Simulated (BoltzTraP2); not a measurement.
# CdS: the thermopower peaks and the band gap

Greenockite (CdS), hexagonal, space group P6₃mc (No. 186), a = 4.150 Å and c = 6.737 Å. Bands from the unnamed code with r²SCAN, interpolated and summed by BoltzTraP2 with a constant relaxation time.

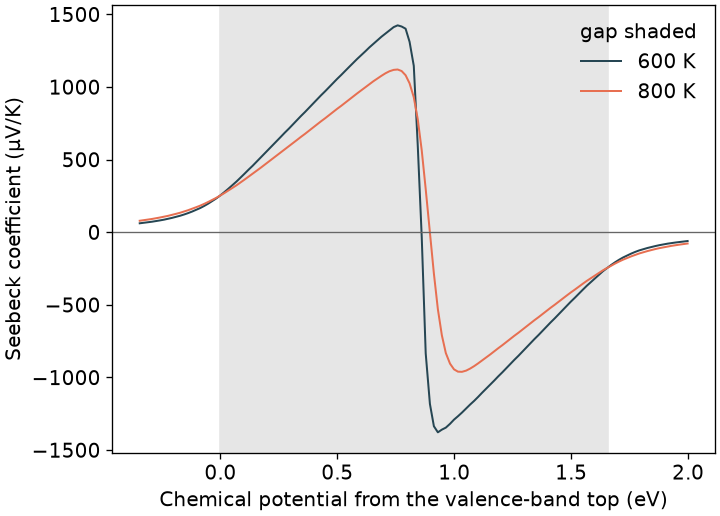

At 600 K S reaches 1424 µV/K on the hole side of the gap and −1378 µV/K on the electron side. It passes through zero at 0.86 eV, where the parts of holes and electrons cancel, close to the middle of the gap. The rule of Goldsmid and Sharp, E_g ≈ 2e|S|T at the largest |S|, gives 1.71 eV; the gap of these bands is 1.66 eV. r²SCAN tends to make gaps too small, and the peaks with them. The bands have no spin–orbit coupling, which in a crystal with Cd shifts and splits the band edges somewhat.

Unless a measurement is named, the values are calculated.

Measured cost of this study's runs, whether or not they are used above (r2SCAN, CdS, 4 atoms, dense mesh 18×18×8), all on 4 threads of Arm Neoverse N1, shared host:

| program | run | k-mesh | cutoff | wall time |
| --- | --- | --- | --- | --- |
| unnamed code | SCF, dense-mesh levels and bands, from a saved state | 9×9×4 | 500 eV | 63 s |
| BoltzTraP2 | BoltzTraP2 interpolation and integration | – | – | 8.6 s |

Each time is that of one step. Some steps read the files of earlier runs, which need not all be listed here.
